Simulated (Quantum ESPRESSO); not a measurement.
**N K ELNES/XANES of Sc3InN (Pm-3m) from DFT**

Aim: the near-edge shape at the N K edge of Sc3InN (Pm-3m), and what the core hole does to it.

Main program and level: Quantum ESPRESSO 7.5; X-ray absorption near-edge structure, plane-wave PAW PBEsol, one-electron final states by a Lanczos continued fraction.

### 1. The structure

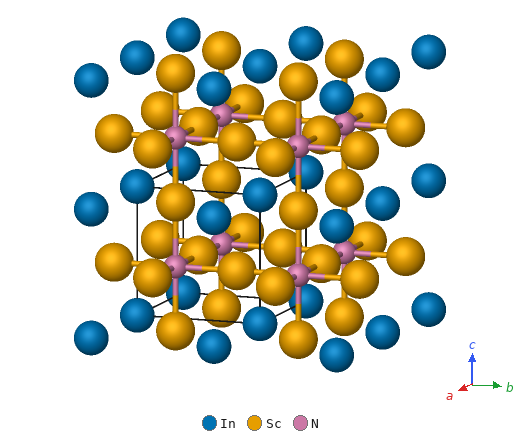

The starting structure, seen slightly off an axis (indium blue, scandium orange, nitrogen pink). 2×2×2 cells are drawn. Some periodic images of atoms are drawn too.

### 2. The field without a hole

A plain self-consistent run shows whether there is a gap, which decides the set-up of the core-hole run.

The PAW data sets are made with ld1.x, with reconstruction data.

File scf.in:

```
&control
   calculation='scf', prefix='x', pseudo_dir='../pp', outdir='tmp', tprnfor=.true.
/
&system
   ibrav=0, nat=5, ntyp=3, nbnd=32
   ecutwfc=50, ecutrho=450
   occupations='smearing', smearing='mv', degauss=0.015
/
&electrons
   conv_thr=5.0e-08, electron_maxstep=120
   mixing_beta=0.5
/
ATOMIC_SPECIES
In 1.0 In.pbesol-dn-kjpaw.UPF
Sc 1.0 Sc.pbesol-spn-kjpaw.UPF
N3 1.0 N.pbesol-n-kjpaw.UPF
CELL_PARAMETERS angstrom
  4.44820000 0.00000000 0.00000000
  0.00000000 4.44820000 0.00000000
  0.00000000 0.00000000 4.44820000
ATOMIC_POSITIONS crystal
In   0.00000000 0.00000000 0.00000000
Sc   0.50000000 0.00000000 0.50000000
Sc   0.00000000 0.50000000 0.50000000
Sc   0.50000000 0.50000000 0.00000000
N3   0.50000000 0.50000000 0.50000000
K_POINTS automatic
6 6 6 0 0 0
```

On the command line:

```bash
> OMP_NUM_THREADS=1 mpirun --oversubscribe --bind-to none -np 4 pw.x -nk 4 -in scf.in > scf.out
```

The program printed:

```text
     [... banner and references ...]
using ibrav=0 with symmetry is DISCOURAGED, use correct ibrav instead

     G-vector sticks info
     --------------------

     Using Slab Decomposition

     bravais-lattice index     =            0
     lattice parameter (alat)  =       8.4059  a.u.
     unit-cell volume          =     593.9495 (a.u.)^3
     number of atoms/cell      =            5
     number of atomic types    =            3
     number of electrons       =        51.00
     number of Kohn-Sham states=           32
     kinetic-energy cutoff     =      50.0000  Ry
     charge density cutoff     =     450.0000  Ry
     scf convergence threshold =      5.0E-08
     mixing beta               =       0.5000
     number of iterations used =            8  plain     mixing
     Exchange-correlation= SLA  PW   PSX  PSC
                           (   1   4  10   8   0   0   0)

     celldm(1)=   8.405880  celldm(2)=   0.000000  celldm(3)=   0.000000
     celldm(4)=   0.000000  celldm(5)=   0.000000  celldm(6)=   0.000000

     crystal axes: (cart. coord. in units of alat)
               a(1) = (   1.000000   0.000000   0.000000 )
               a(2) = (   0.000000   1.000000   0.000000 )
               a(3) = (   0.000000   0.000000   1.000000 )

     reciprocal axes: (cart. coord. in units 2 pi/alat)
               b(1) = (  1.000000  0.000000  0.000000 )
               b(2) = (  0.000000  1.000000  0.000000 )
               b(3) = (  0.000000  0.000000  1.000000 )

     PseudoPot. #1 for In:     Pseudo is Projector augmented-wave + core cor, Zval = 13.0

     PseudoPot. #2 for Sc:     Pseudo is Projector augmented-wave + core cor, Zval = 11.0

     ../pp/N.pbesol-n-kjpaw.UPF
     Pseudo is Projector augmented-wave + core cor, Zval =  5.0
     Shape of augmentation charge: PSQ
     Using radial grid of 1085 points,  4 beta functions with:
                l(1) =   0
                l(2) =   0
                l(3) =   1
                l(4) =   1
     Q(r) pseudized with 0 coefficients

     atomic species   valence    mass     pseudopotential
     In               13.00     1.00000     In( 1.00)
     Sc               11.00     1.00000     Sc( 1.00)
     N3                5.00     1.00000     N ( 1.00)

     48 Sym. Ops., with inversion, found

   Cartesian axes

     site n.     atom                  positions (alat units)
         1        In     tau(   1) = (   0.0000000   0.0000000   0.0000000  )
         2        Sc     tau(   2) = (   0.5000000   0.0000000   0.5000000  )
         3        Sc     tau(   3) = (   0.0000000   0.5000000   0.5000000  )
         4        Sc     tau(   4) = (   0.5000000   0.5000000   0.0000000  )
         5        N3     tau(   5) = (   0.5000000   0.5000000   0.5000000  )

     number of k points=    20  Marzari-Vanderbilt smearing, width (Ry)=  0.0150
                       cart. coord. in units 2pi/alat
        k(    1) = (   0.0000000   0.0000000   0.0000000), wk =   0.0092593
        k(    2) = (   0.0000000   0.0000000   0.1666667), wk =   0.0555556
        k(    3) = (   0.0000000   0.0000000   0.3333333), wk =   0.0555556
        k(    4) = (   0.0000000   0.0000000  -0.5000000), wk =   0.0277778
        k(    5) = (   0.0000000   0.1666667   0.1666667), wk =   0.1111111
[...]
k(   18) = (   0.3333333   0.3333333  -0.5000000), wk =   0.1111111
        k(   19) = (   0.3333333  -0.5000000  -0.5000000), wk =   0.0555556
        k(   20) = (  -0.5000000  -0.5000000  -0.5000000), wk =   0.0092593

     Dense  grid:    95769 G-vectors     FFT dimensions: (  60,  60,  60)

     Smooth grid:    28353 G-vectors     FFT dimensions: (  40,  40,  40)

     Initial potential from superposition of free atoms

     starting charge      50.9894, renormalised to      51.0000
     Starting wfcs are   43 randomized atomic wfcs
     Checking if some PAW data can be deallocated...

[...]
estimated scf accuracy    <       0.00291803 Ry

[...]
c_bands:  1 eigenvalues not converged
[...]
total energy              =    -899.03158262 Ry
[...]
iteration # 13     ecut=    50.00 Ry     beta= 0.50
     Davidson diagonalization with overlap
     ethr =  3.64E-09,  avg # of iterations =  6.0

     total energy              =    -899.03158343 Ry
     estimated scf accuracy    <       0.00000068 Ry

     iteration # 14     ecut=    50.00 Ry     beta= 0.50
     Davidson diagonalization with overlap
     ethr =  1.33E-09,  avg # of iterations =  3.2

     total energy              =    -899.03158347 Ry
     estimated scf accuracy    <       0.00000016 Ry

     iteration # 15     ecut=    50.00 Ry     beta= 0.50
     Davidson diagonalization with overlap
     ethr =  3.16E-10,  avg # of iterations =  6.5

     End of self-consistent calculation

          k = 0.0000 0.0000 0.0000 (  3575 PWs)   bands (ev):

   -37.2292 -37.1249 -37.1249 -16.1517 -16.1517 -16.1517 -15.9003 -15.9003
   -15.9003 -15.7329 -15.7329 -15.7329  -2.7427  -1.8947  -1.8947  -1.8916
    -1.8916  -1.8916   4.8819   9.0248   9.0248   9.0248  11.2239  11.2239
    11.5460  11.5460  11.5460  13.5454  13.5454  13.5455  14.4172  14.4172

          k = 0.0000 0.0000 0.1667 (  3555 PWs)   bands (ev):

   -37.2230 -37.1310 -37.1248 -16.1358 -16.1358 -16.1304 -15.9056 -15.9056
[...]
k = 0.0000 0.0000 0.3333 (  3555 PWs)   bands (ev):

[...]
k = 0.0000 0.0000-0.5000 (  3546 PWs)   bands (ev):

[...]
k = 0.0000 0.1667 0.1667 (  3571 PWs)   bands (ev):

[...]
k = 0.0000 0.1667 0.3333 (  3565 PWs)   bands (ev):

[...]
k = 0.0000 0.1667-0.5000 (  3548 PWs)   bands (ev):

[...]
k = 0.0000 0.3333 0.3333 (  3536 PWs)   bands (ev):

[...]
k = 0.0000 0.3333-0.5000 (  3536 PWs)   bands (ev):

[...]
k = 0.0000-0.5000-0.5000 (  3532 PWs)   bands (ev):

[...]
k = 0.1667 0.1667 0.1667 (  3596 PWs)   bands (ev):

[...]
k = 0.1667 0.1667 0.3333 (  3539 PWs)   bands (ev):

[...]
k = 0.1667 0.1667-0.5000 (  3518 PWs)   bands (ev):

[...]
k = 0.1667 0.3333 0.3333 (  3531 PWs)   bands (ev):

[...]
k = 0.1667 0.3333-0.5000 (  3538 PWs)   bands (ev):

[...]
k = 0.1667-0.5000-0.5000 (  3556 PWs)   bands (ev):

[...]
k = 0.3333 0.3333 0.3333 (  3554 PWs)   bands (ev):

[...]
k = 0.3333 0.3333-0.5000 (  3562 PWs)   bands (ev):

[...]
k = 0.3333-0.5000-0.5000 (  3520 PWs)   bands (ev):

[...]
k =-0.5000-0.5000-0.5000 (  3544 PWs)   bands (ev):

[...]
-15.7708 -15.7708 -15.6985 -15.6985  -1.9077  -1.9077  -1.9077  -1.8340
    -1.8340  -1.3636   6.6151   6.7931   6.7931   6.7931  10.6509  10.6509
    10.6509  12.7720  12.7720  12.7720  13.3274  13.3274  13.3274  14.8678

     the Fermi energy is    12.1391 ev

!    total energy              =    -899.03158350 Ry
     total all-electron energy =    -16447.646241 Ry
     estimated scf accuracy    <       0.00000001 Ry
     smearing contrib. (-TS)   =      -0.00097838 Ry
     internal energy E=F+TS    =    -899.03060512 Ry

     The total energy is F=E-TS. E is the sum of the following terms:
     one-electron contribution =    -118.00249433 Ry
     hartree contribution      =      87.68718211 Ry
     xc contribution           =    -103.67164514 Ry
     ewald contribution        =    -313.94669184 Ry
     one-center paw contrib.   =    -451.09695592 Ry

     convergence has been achieved in  15 iterations

     Forces acting on atoms (cartesian axes, Ry/au):

     atom    1 type  1   force =     0.00000000    0.00000000    0.00000000
     atom    2 type  2   force =     0.00000000    0.00000000    0.00000000
     atom    3 type  2   force =     0.00000000    0.00000000    0.00000000
     atom    4 type  2   force =     0.00000000    0.00000000    0.00000000
     atom    5 type  3   force =     0.00000000    0.00000000    0.00000000

     Total force =     0.000000     Total SCF correction =     0.000000

     XML data file, charge density, pseudopotentials, collected wavefunctions

=------------------------------------------------------------------------------=
   JOB DONE.
=------------------------------------------------------------------------------=
```

Run time: 27 s. Hardware: 4 MPI ranks of Arm Neoverse V2, shared host; peak memory 0.19 GiB.

Absorbing atoms carry a label of their own (element plus a letter or digit), as the spectrum program needs them as separate species.

The mesh shows no gap, so the system is treated as a metal and the core electron is put at the Fermi level (neutral cell).

### 3. Spectrum without a core hole, N atom 5

Without a hole the spectrum is the empty density of states of the right symmetry on the absorber, weighted by matrix elements. It needs only the small cell and serves as the baseline.

The absorber has 6 Sc at 2.22 Å (octahedral, site symmetry m-3m).

File xspectra.in:

```
&input_xspectra
   calculation='xanes_dipole', edge='K'
   prefix='x', outdir='tmp', xiabs=3, xe0=12.1391
   xonly_plot=.false., x_save_file='xanes.sav'
   xniter=3000, xcheck_conv=20, xerror=0.005
   xcoordcrys=.false., xepsilon(1)=1, xepsilon(2)=0, xepsilon(3)=0
/
&plot
   xnepoint=413, xemin=-10, xemax=45, terminator=.true., cut_occ_states=.true.
   xgamma=0.4
/
&pseudos
   filecore='../N.wfc'
/
&cut_occ
   cut_desmooth=0.1, cut_stepl=0.05, cut_stepu=0.05, cut_ierror=1e-5
/
7 7 7 0 0 0
```

On the command line:

```bash
> OMP_NUM_THREADS=1 mpirun --oversubscribe --bind-to none -np 4 xspectra.x -nk 4 -in xspectra.in > xspectra.out
```

The program printed:

```text
     [... banner and references ...]
Reading input_file

     calculation: xanes_dipole

     xepsilon  [cartesian coordinates]:   1.000000   0.000000   0.000000

     xonly_plot: FALSE
        => complete calculation: Lanczos + spectrum plot

     filecore (core-wavefunction file): ../N.wfc

     main plot parameters:
        cut_occ_states: TRUE
        gamma_mode:  constant
        -> using xgamma [eV]:  0.40
        xemin [eV]: -10.00
        xemax [eV]:  45.00
        xnepoint:  413
        xe0 [eV]:  12.139100 (energy zero read in input file)

[...]
Results of STEP 1 successfully written in x_save_file
     x_save_file name:
     ->  xanes.sav
     x_save_file version:  2

     ... End STEP 1 ...

     ... Begin STEP 2 ...

     The spectrum is calculated using the following parameters:
        xe0 [eV]:   12.1391
        the occupied states are elimintate from the spectrum
        xemin [eV]: -10.00
        xemax [eV]:  45.00
        xnepoint:  413
        constant broadening parameter [eV]:    0.400
        Core level energy [eV]:  -409.9
         (from electron binding energy of neutral atoms in X-ray data booklet)

     Cross-section successfully written in xanes.dat

     ... End STEP 2 ...

                                END JOB XSpectra
```

Wall time 83 s (4 MPI ranks); peak memory 0.15 GiB; 5.5 min of CPU time.

The N K spectrum, N atom 5, no core hole (energy from the energy zero of the input (xe0, at the border of filled and empty states); intensity scaled to a mean of 1 over the first 20 eV; the points at xe0, where the cut of filled states can leave a spike, are interpolated):

```
E (eV)  intensity
  -2.0       0.06
  -0.5       0.15
   1.0       1.11
   2.5       0.90
   4.0       1.61
   5.5       1.58
   7.0       1.48
   8.5       1.29
  10.0       0.94
  11.5       1.18
  13.0       1.03
  14.5       0.51
  16.0       0.52
  17.5       0.71
  19.0       0.59
  20.5       0.69
  22.0       0.85
  23.5       0.75
  25.0       0.73
  26.5       0.78
  28.0       0.88
  29.5       0.62
  31.0       0.70
```

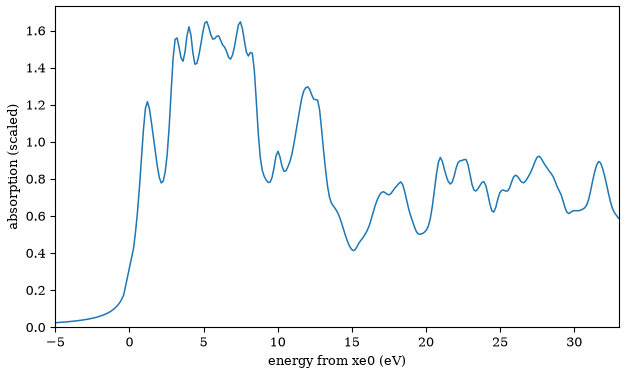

The N K edge, N atom 5, no core hole: main maxima at 4.0, 5.2 and 7.5 eV.

Main maxima below 24 eV (height): 1.2 eV (1.22), 3.2 eV (1.56), 4.0 eV (1.62), 5.2 eV (1.65), 7.5 eV (1.65) and 12.0 eV (1.30). A K edge sees empty p states; the first features are N p mixed into the empty d states of the Sc neighbours, and the broad ones above probably into the cations' higher empty bands.

### 4. Another broadening

The final state's lifetime shortens with energy, so measured features broaden above the edge; the saved Lanczos coefficients are redrawn with a width that grows.

File xspectra_plot.in:

```
&input_xspectra
   calculation='xanes_dipole', edge='K'
   prefix='x', outdir='tmp', xiabs=3, xe0=12.1391
   xonly_plot=.true., x_save_file='xanes.sav'
   xniter=3000, xcheck_conv=20, xerror=0.005
   xcoordcrys=.false., xepsilon(1)=1, xepsilon(2)=0, xepsilon(3)=0
/
&plot
   xnepoint=413, xemin=-10, xemax=45, terminator=.true., cut_occ_states=.true.
   gamma_mode='variable', gamma_energy(1)=4, gamma_energy(2)=25, gamma_value(1)=0.3, gamma_value(2)=2.5
/
&pseudos
   filecore='../N.wfc'
/
&cut_occ
   cut_desmooth=0.1, cut_stepl=0.05, cut_stepu=0.05, cut_ierror=1e-5
/
7 7 7 0 0 0
```

On the command line:

```bash
> OMP_NUM_THREADS=1 xspectra.x -in xspectra_plot.in > xspectra_plot.out
```

The program printed:

```text
     [... banner and references ...]
Reading input_file
     -------------------------------------------------------------------------

     calculation: xanes_dipole

     xonly_plot: TRUE
        => only the spectrum plot

     main plot parameters:
        cut_occ_states: TRUE
        gamma_mode:  variable
        -> first, constant up to point ( 4.00, 0.30) [eV]
        -> then, linear up to point (25.00, 2.50) [eV]
        -> finally, constant up to xemax
        xemin [eV]: -10.00
        xemax [eV]:  45.00
        xnepoint:  413
[...]
xemin [eV]: -10.00
        xemax [eV]:  45.00
        xnepoint:  413
        energy-dependent broadening parameter:
         -> first, constant up to point ( 4.00, 0.30) [eV]
         -> then, linear up to point (25.00, 2.50) [eV]
         -> finally, constant up to xemax
        Core level energy [eV]:  -409.9
         (from electron binding energy of neutral atoms in X-ray data booklet)

     Cross-section successfully written in xanes.dat

     -------------------------------------------------------------------------
                                END JOB XSpectra
     -------------------------------------------------------------------------
[key lines of the parts left out:]
Fermi level [eV]:  12.3851
```

Run time: 3.7 s. Hardware: 1 MPI rank; peak memory 0.05 GiB.

With a Lorentzian half width 0.3 eV up to 4 eV, rising linearly to 2.5 eV at 25 eV, the maxima are 1.2 eV (1.35), 3.1 eV (1.70), 4.0 eV (1.75), 5.1 eV (1.62), 7.4 eV (1.49) and 11.9 eV (1.04).

### 5. Supercell without a hole, the energy reference

The photon energy needs a difference of total energies, so the cell and mesh of the coming hole run are first run without a hole.

File scf.in:

```
&control
   calculation='scf', prefix='x', pseudo_dir='../pp', outdir='tmp', tprnfor=.true.
/
&system
   ibrav=0, nat=10, ntyp=3, nbnd=63
   ecutwfc=50, ecutrho=450
   occupations='smearing', smearing='mv', degauss=0.015
/
&electrons
   conv_thr=1.0e-07, electron_maxstep=120
   mixing_beta=0.5
/
ATOMIC_SPECIES
In 1.0 In.pbesol-dn-kjpaw.UPF
Sc 1.0 Sc.pbesol-spn-kjpaw.UPF
N 1.0 N.pbesol-n-kjpaw.UPF
CELL_PARAMETERS angstrom
  4.44820000 0.00000000 4.44820000
  0.00000000 4.44820000 4.44820000
  0.00000000 -4.44820000 4.44820000
ATOMIC_POSITIONS crystal
In   0.00000000 0.00000000 0.00000000
In   0.00000000 0.50000000 0.50000000
Sc   0.50000000 0.00000000 0.00000000
Sc   0.50000000 0.50000000 0.50000000
Sc   0.00000000 0.50000000 0.00000000
Sc   0.00000000 0.00000000 0.50000000
Sc   0.50000000 0.00000000 0.50000000
Sc   0.50000000 0.50000000 0.00000000
N    0.50000000 0.25000000 0.75000000
N    0.50000000 0.75000000 0.25000000
K_POINTS automatic
6 6 6 0 0 0
```

On the command line:

```bash
> OMP_NUM_THREADS=1 mpirun --oversubscribe --bind-to none -np 4 pw.x -nk 4 -in scf.in > scf.out
```

The program printed:

```text
     [... banner and references ...]
[banner, memory and clock lines left out]
Found identity + (  0.0000 -0.5000 -0.5000) symmetry
     This is a supercell, fractional translations are disabled
     using ibrav=0 with symmetry is DISCOURAGED, use correct ibrav instead

     G-vector sticks info

     bravais-lattice index     =            0
     lattice parameter (alat)  =      11.8877  a.u.
     unit-cell volume          =    1187.8990 (a.u.)^3
[...]
atom    1 type  1   force =     0.00000000    0.00000000    0.00000000
     atom    2 type  1   force =     0.00000000    0.00000000    0.00000000
     atom    3 type  2   force =     0.00000000   -0.00000000   -0.00000000
[...]
atom    9 type  3   force =    -0.00000000    0.00000000    0.00000000
     atom   10 type  3   force =     0.00000000   -0.00000000   -0.00000000

     Total force =     0.000000     Total SCF correction =     0.000000

     XML data file, charge density, pseudopotentials, collected wavefunctions
[key lines of the parts left out:]
!    total energy              =   -1798.06386591 Ry
the Fermi energy is    12.1381 ev
convergence has been achieved in  18 iterations
```

It took 2 min on 4 MPI ranks; peak memory 0.35 GiB.

Reference energy: -447563.264 eV with the cores included.

(Continued in part 2 of 4.)

[Banner, clock and machine lines of the logs are left out without a mark of their own.]

[Logs are printed without paths, hosts, clocks, repeated set-up lines and the standing remarks that a program may print on its own settings, such as how far it seeks lower states.]

[Hosts, paths, dates, database ids (printed as entryN), source tags and the programs' standing remarks are cut or masked in the printed files.]

[Lists of maxima count a maximum above −3 eV only where it reaches 4 % of the highest in the window and stands out from its surroundings by 2 % of it (1.5 % where it reaches 55 %); shoulders and weaker maxima are passed over, and of the rest the first, up to two pre-edge ones and the few strongest are named.]
